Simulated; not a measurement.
# Run report: AuC₃₂, single-point calculation (part 1 of 2)

AuC₃₂ (slab, 33 atoms in the cell), computed with DFT PBE+D3(BJ), scalar-relativistic, plane waves, PAW, spin-polarised.

The structure derives from a Materials Project entry. It belongs to a series of runs on one base structure; here: Au at a top C site, density for the difference. Figures and captions count atoms from 1; the log counts them from 0 in places.

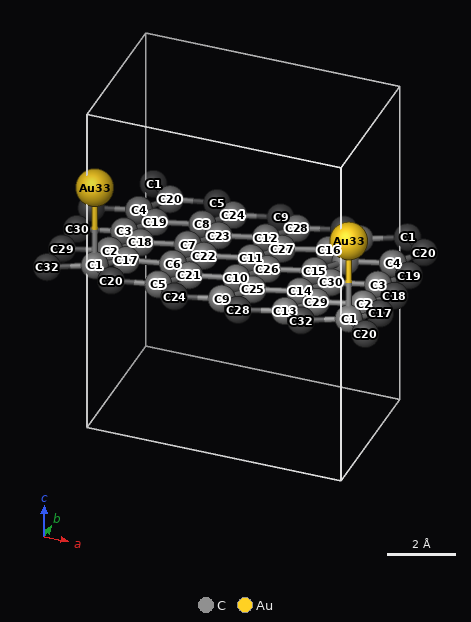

Fig. 1: The structure as given in the input (ball-and-stick view of the cell of the calculation, with the vacuum cut short, seen slightly off an axis; neighbours outside the cell are drawn fainter; atoms are numbered from 1 in the order of the input). An atom can appear more than once, as a periodic image.

## The input
```yaml
crystal:
  lattice:
    - [9.8632480249, 0.0, 0.0]
    - [-4.9316240125, 8.541113142, 0.0]
    - [0.0, 0.0, 20.12]
  atoms:
    - { symbol: C, position: [0.0208331261, 0.0416662522, 0.4556436723] }
    - { symbol: C, position: [0.0210311513, 0.2920406904, 0.4470481238] }
    - { symbol: C, position: [0.0207593358, 0.5416292981, 0.4453104921] }
    - { symbol: C, position: [0.0210313352, 0.7914897685, 0.447048114] }
    - { symbol: C, position: [0.2710100388, 0.0414682937, 0.4470505018] }
    - { symbol: C, position: [0.2710095391, 0.2920406904, 0.4470481238] }
    - { symbol: C, position: [0.2708655889, 0.5417311777, 0.4454294915] }
    - { symbol: C, position: [0.2708656274, 0.7916337234, 0.4454314083] }
    - { symbol: C, position: [0.5208700884, 0.0417401767, 0.4453142245] }
    - { symbol: C, position: [0.5206219193, 0.2915607383, 0.4459378865] }
    - { symbol: C, position: [0.5208699623, 0.5416292981, 0.4453104921] }
    - { symbol: C, position: [0.520768096, 0.7916337234, 0.4454314083] }
    - { symbol: C, position: [0.7704582549, 0.0414682937, 0.4470505018] }
    - { symbol: C, position: [0.770938819, 0.2915607383, 0.4459378865] }
    - { symbol: C, position: [0.7709387846, 0.5418775693, 0.4459357663] }
    - { symbol: C, position: [0.7704584332, 0.7914897685, 0.447048114] }
    - { symbol: C, position: [0.1049776401, 0.2099552801, 0.4495385135] }
    - { symbol: C, position: [0.1042623049, 0.4584861618, 0.4455557926] }
    - { symbol: C, position: [0.1042624612, 0.7082775714, 0.4455565004] }
    - { symbol: C, position: [0.1049779552, 0.9575238194, 0.4495399081] }
    - { symbol: C, position: [0.354300311, 0.2084008484, 0.4468952771] }
    - { symbol: C, position: [0.354223857, 0.4584861618, 0.4455557926] }
    - { symbol: C, position: [0.3541671394, 0.7083342788, 0.4452373056] }
    - { symbol: C, position: [0.3542239611, 0.9582391423, 0.4455592] }
    - { symbol: C, position: [0.6040906766, 0.2081813533, 0.4456908703] }
    - { symbol: C, position: [0.6040906392, 0.4584108896, 0.4456882285] }
    - { symbol: C, position: [0.6040151102, 0.7082775714, 0.4455565004] }
    - { symbol: C, position: [0.6040151812, 0.9582391423, 0.4455592] }
    - { symbol: C, position: [0.8541005375, 0.2084008485, 0.4468952771] }
    - { symbol: C, position: [0.8543202504, 0.4584108896, 0.4456882285] }
    - { symbol: C, position: [0.854100758, 0.7082015161, 0.4468930062] }
    - { symbol: C, position: [0.8525458642, 0.9575238194, 0.4495399081] }
    - { symbol: Au, position: [0.0208317785, 0.0416635569, 0.5738734887], spin: 0.16 }
basis:
  ecutwfc: 600.0
  fft_grid_basis: typed
kpoints:
  mp_grid: { grid: [3, 3, 1] }
hamiltonian:
  xc: pbe
  dispersion: d3bj
  pseudopotentials: { kind: paw }
scf:
  occupations: { method: gaussian, width: 0.05 }
output:
  forces: true
  eigenvalues: true
  populations: true
  write_density: true
  volumetric_format: npy
  bader: true
efield:
  axis: 3
  dipole_correction: true
  ramp_width: 0.04
magnetization:
  spin_polarized: true
checkpoint:
  read: start.run
  write: ck
  compress: false
  write_wavefunctions: false
  write_every: 100000
```

Run as:
```bash
dft run input.yaml --threads 4 --pin off --max-ram 8847MiB --backend cpu --events-out ev --progress --plain --runs-dir out
```

## Output
```
Warning: checkpoint.read: spin seed differs: saved 6b0c5978d01d…, current 31871edc0091…; the loaded state replaces the seed-built initial guess (but the starting_ns of a DFT+U solve that opens without the state's occupation matrices), so the run may converge into the producing seed's basin, or, where the symmetry group that follows from this deck's starting moments and starting_ns does not hold the saved magnetisation, lose that magnetisation at its first build. Where atoms have moved since the state was saved, this difference can also decide whether moments are moved with them. A self-consistent run of this deck without the state starts from its starting moments and, under a DFT+U term, its starting_ns
Engine: dft, x86_64-unknown-linux-gnu
Pseudopotentials: kind: paw
Pseudopotential: C, paw, valence charge 4, recommended cutoff 420 eV (normal), C.paw
Pseudopotential: Au, paw, valence charge 19, recommended cutoff 420 eV (normal), Au.paw
Functional definition: PBE
  parameter kappa = 0.804
  parameter beta = 0.06672455060314922
  exchange = pbe_x(kappa = kappa, mu = beta*pi^2/3)
  correlation = pbe_c(beta = beta)
Crystal: 33 atoms, lattice volume = 1694.972 Å³
Basis set: ecut = 600 eV, 56553 PW (Γ), exchange–correlation on 160×160×324 points (8 copies of the dense FFT grid, shifted against one another)
Bands: 107, of which v1, the nominal top of the filled ones, is band 74 counted from 1 (73 counted from 0)
Symmetry: 2 space group operations
k-points: 4 of 9 (time reversal used)
Non-local potential: C, projectors of the file, l = 0: 2, l = 1: 2, l = 2: 1
Non-local potential: Au, projectors of the file, l = 0: 3, l = 1: 2, l = 2: 2, l = 3: 1
PAW form: soft (Blöchl's): semilocal exchange-correlation on the pseudo side does not see the compensation charge
PAW one-centre angular grid: C, 110 points (default); XC on 64 Gauss nodes
PAW one-centre angular grid: Au, 590 points (default); XC on 64 Gauss nodes
Initial density: read from a saved state, or passed on in memory by an earlier SCF of this step, an earlier step, the calling program or the single point that the run made first
Stability of the state it starts from, as read at its close in the collinear treatment: not read, because the mixer in use, unlike msr1, does not test its closes by its own steps (another_mixer); its run was given moments
Starting moments: Σ|m| = 0.16 μB on 1 of 33 sites; this step starts from the density that it was given
Initial wavefunctions: pseudopotential atomic-orbital guess
Functional: x = pbe(κ = 0.804, μ = 0.2195149727645171), c = pbe(β = 0.06672455060314922)
iter 1 solved again at ethr=1.01e-6 eV; its pass at ethr=3.10e-3 eV (dr2=1.49e-3 eV) is discarded
SCF iter   1: F=—  HF=-21179.715360 eV  |F-HF|=—  |Δ(HF+E_count)|=         —  Δρ=9.00e-7 (↑6.20e-7 ↓9.00e-7)  dr2=1.79e-8  dr2_m=5.44e-10  M=0.967 μB ∫|m|=1.472 μB  β_m=1.20  ethr=1.01e-6  p=-0.269 e·Å  D=-2.87e-2 V/Å  ΔV_dip=0.58 eV  dr2_dipole=3.96e-11  V_vac-E_F(+/−)=4.80/4.23 eV  ⟨swp⟩=13.5  Hψ=10550  notcnv=0  defer=31
efield: sawtooth ramp at fractional position 0.9800 (handed on by an earlier solve), width 0.0400; the density the first Hamiltonian is built on has a dipole p = -0.269 e·Å; the dipole correction subtracts the counter field D = -2.87e-2 V/Å, which shifts the + side's vacuum level by +0.58 eV against the − side's; the planar-averaged density in the ramp window peaks in size at 9.2e-7 e/Å³
eigensolver tolerance schedule: the retry pair's looser diagonalisation over-reported the residual by 83138.91 of it (diagonalisation noise at an unbounded share of the residual, at the tolerance the schedule requests for it); recorded, not acted on — ethr = c·dr2/N_el stays at c = 1.0e-1
preconditioner: auto → Resta (q_TF=auto, 1.815 Å⁻¹)  ε∞=1.6  [insulator: Δε(μ)=0.108 eV  Ē_g=13.314 eV  σ=0.050 eV  W_gap=0.87  n_scr=172 (ndim 8)  ℏωp=10.6 eV  f_vac=0.774  D(μ)=1.93/eV (n_scr^D=2)  ε∞_Penn≈1.6  vacuum switching on, ρ_ref=1.3e-2 e/Å³]
spin=Collinear: Resta preconditioning applied to the charge; magnetization (m = ρ↑ − ρ↓) channel mixes plain (no charge-response kernel on spin).
SCF iter   2: F=—  HF=-21179.716028 eV  |F-HF|=—  |Δ(HF+E_count)|=   6.68e-4  Δρ=4.53e-7 (↑2.59e-7 ↓4.53e-7)  dr2=4.60e-9  dr2_m=5.67e-10  M=0.967 μB ∫|m|=1.472 μB  β_m=0.27  ethr=1.22e-11  p=-0.269 e·Å  D=-2.87e-2 V/Å  ΔV_dip=0.58 eV  dr2_dipole=1.17e-10  V_vac-E_F(+/−)=4.80/4.23 eV  ⟨swp⟩=27.9  Hψ=6807  notcnv=0
density mixer auto → msr1: gapped (density of states about μ 0.21 of a free-electron gas's, 172 screened modes)
iter 3 did not close the SCF: its close was put off for a magnetic moment that had not settled (scf_convergence_deferred on its scf_iter line)
SCF iter   3: F=-21179.716028 eV  HF=-21179.716028 eV  |F-HF|=1.76e-9  |Δ(HF+E_count)|=  8.91e-10  Δρ=3.31e-7 (↑2.11e-7 ↓3.31e-7)  dr2=1.93e-9  dr2_m=2.19e-10  M=0.967 μB ∫|m|=1.472 μB  β_m=0.52  ethr=3.13e-12  p=-0.269 e·Å  D=-2.87e-2 V/Å  ΔV_dip=0.58 eV  dr2_dipole=5.21e-13  V_vac-E_F(+/−)=4.80/4.23 eV  ⟨swp⟩=2.5  Hψ=2350  notcnv=0
SCF iter   4: F=-21179.716028 eV  HF=-21179.716028 eV  |F-HF|=1.18e-9  |Δ(HF+E_count)|=   2.06e-9  Δρ=1.42e-7 (↑1.05e-7 ↓1.42e-7)  dr2=1.79e-9  dr2_m=2.36e-11  M=0.967 μB ∫|m|=1.472 μB  ethr=1.31e-12  p=-0.269 e·Å  D=-2.87e-2 V/Å  ΔV_dip=0.58 eV  dr2_dipole=1.42e-10  V_vac-E_F(+/−)=4.80/4.23 eV  ⟨swp⟩=4.5  Hψ=2812  notcnv=0
SCF 1 converged in 4 iterations: F = -21179.716028 eV  dr2 = 1.79e-9
  greatest PAW one-centre occupation: 1.001 electrons in one spin orbital (limit 2), on the Au atom at site 32 (counted from 0), in its partial waves of l = 0
SCF converged after 4 iterations
Magnetization: 0.9670 μB (73.9835 up, 73.0165 down)
Absolute magnetization: 1.4722 μB (∫|ρ↑−ρ↓|, with the PAW one-centre terms)
Spin contamination: 0.0463 ħ² per cell (⟨S²⟩ above its minimum at these occupations)
Per-site moments (μB) at R_I (Å): [(0.002017625220926429, 0.5950785859719424), (-0.00855869686829719, 0.5853791241212744), (-0.007362410957947392, 0.5864446627906249), (-0.008556343138910915, 0.5853503589191835), (-0.00855716357200657, 0.5853788862150232), (-0.00855869686829721, 0.5853791241212744), (-0.007820128537509883, 0.5869797409031192), (-0.007820256545502629, 0.5869867416356849), (-0.0073605231775286575, 0.5864154116223358), (-0.0076875659116561745, 0.5860762272381866), (-0.007362410957947402, 0.5864446627906246), (-0.00782025654550258, 0.5869867416356845), (-0.008557163572006535, 0.5853788862150233), (-0.00768756591165617, 0.5860762272381863), (-0.0076867960193890816, 0.5860479067904885), (-0.00855634313891094, 0.5853503589191837), (0.02366853527679275, 0.5853791241212744), (0.009879061439030784, 0.5865529935644742), (0.009884077019200877, 0.5865818669051261), (0.023643464367585163, 0.5853503589191835), (0.013509972230205279, 0.5860762272381866), (0.009879061439030775, 0.5865529935644742), (0.011648395819780704, 0.5869797409031192), (0.009880820233039973, 0.5865809284769626), (0.012826888735739759, 0.5864154116223358), (0.01284174035656858, 0.5864446627906246), (0.009884077019200901, 0.5865818669051266), (0.009880820233039954, 0.5865809284769621), (0.013509972230205284, 0.5860762272381863), (0.012841740356568588, 0.5864446627906249), (0.013498310134537582, 0.5860479067904885), (0.02364346436758516, 0.5853503589191837), (0.14796475737994627, 0.9812483612577488)]
Free energy (F): -21179.716028 eV
Harris-Foulkes:  -21179.716028 eV  (|F-HF|=1.18e-9)
Internal energy: -21179.713612 eV  (E = F + TS)
E sigma→0 (E₀):  -21179.714820 eV
Entropy (-TS):   -0.002415 eV (-0.073 meV/atom)
Fermi energy:    -2.354406 eV
Dipole field:    D = -0.028681 V/Å  (p = -0.268654 e·Å, saw-weighted, corrected)
Work function:   Φ+ = 4.8023 eV   Φ− = 4.2253 eV
Levels:          The Fermi level and band energies are counted from a zero that moves with the ramp; work functions are not
--- Per-component energies (eV) ---
  E_band       = -2085.494909
  E_kinetic    = 3512.615586
  E_local      = -64978.143841  (includes V_loc(G=0)·N_el)
  E_nonlocal   = 949.874711
  E_hartree    = 30593.900765
  E_xc         = -1760.531840
  E_vxc        = -2171.828235  (∫ρ·V_xc dr)
  E_paw        = -12887.559034  (= ΣΔE_a)
  E_vpaw       = -582.690123  (= ΣTr[D̂ρ^β])
  E_aug_tail   = 0.000389  (compensation charges beyond the density's cutoff)
  E_efield     = 0.003853  (sawtooth field / dipole correction)
  E_vefield    = -3.122671  (∫n·V_field dr)
  E_ewald      = 23393.236503
  E_disp       = -3.110704  (pairwise vdW)
  E_smearing   = -0.002415  (= −TS)
  E_closure    = 0.000000  (closes the sum)
  Σ components = -21179.716028   (vs F -21179.716028, Δ=0.00e0)
--- Forces (eV/Å), atoms counted from 1 ---
  atom   1  C     -0.00000000     0.00009775    -0.02241820
  atom   2  C     -0.01869812     0.00470402    -0.00346433
  atom   3  C      0.00394661     0.00234857     0.00017071
  atom   4  C     -0.00533285    -0.01845336    -0.00345380
  atom   5  C      0.01337484     0.01394630    -0.00346118
  atom   6  C      0.01869812     0.00470402    -0.00346433
  atom   7  C     -0.00000000     0.01066247     0.00328914
  atom   8  C      0.00916437    -0.00522501     0.00328604
  atom   9  C      0.00000000    -0.00449555     0.00016312
  atom  10  C      0.01218877     0.00711279    -0.00225660
  atom  11  C     -0.00394661     0.00234857     0.00017071
  atom  12  C     -0.00916437    -0.00522501     0.00328604
  atom  13  C     -0.01337484     0.01394630    -0.00346118
  atom  14  C     -0.01218877     0.00711279    -0.00225660
  atom  15  C      0.00000000    -0.01398417    -0.00223568
  atom  16  C      0.00533285    -0.01845336    -0.00345380
  atom  17  C      0.00000000    -0.02132561     0.01287650
  atom  18  C     -0.00216119     0.00384322    -0.00001424
  atom  19  C      0.00230284    -0.00389856    -0.00003101
  atom  20  C     -0.01842114     0.01054451     0.01284149
  atom  21  C     -0.01056050    -0.00616223    -0.00777565
  atom  22  C      0.00216119     0.00384322    -0.00001424
  atom  23  C      0.00000000    -0.00007834     0.00212650
  atom  24  C      0.00446769    -0.00014670    -0.00002321
  atom  25  C     -0.00000000     0.00644535     0.00730408
  atom  26  C      0.00563110    -0.00332784     0.00730997
  atom  27  C     -0.00230284    -0.00389856    -0.00003101
  atom  28  C     -0.00446769    -0.00014670    -0.00002321
  atom  29  C      0.01056050    -0.00616223    -0.00777565
  atom  30  C     -0.00563110    -0.00332784     0.00730997
  atom  31  C     -0.00000000     0.01210740    -0.00777399
  atom  32  C      0.01842114     0.01054451     0.01284149
  atom  33  Au     0.00000000    -0.00000082     0.00036282
  max |Σ_I F_I| component: 4.93e-5 eV/Å
```

The PBE+D3(BJ) single point behind this (33 atoms in its input) took 2.7 min of wall time on 4 threads of Intel Xeon 6975P-C (Granite Rapids), with a peak memory of 6.2 GiB. The host was shared, and the program was a development build.
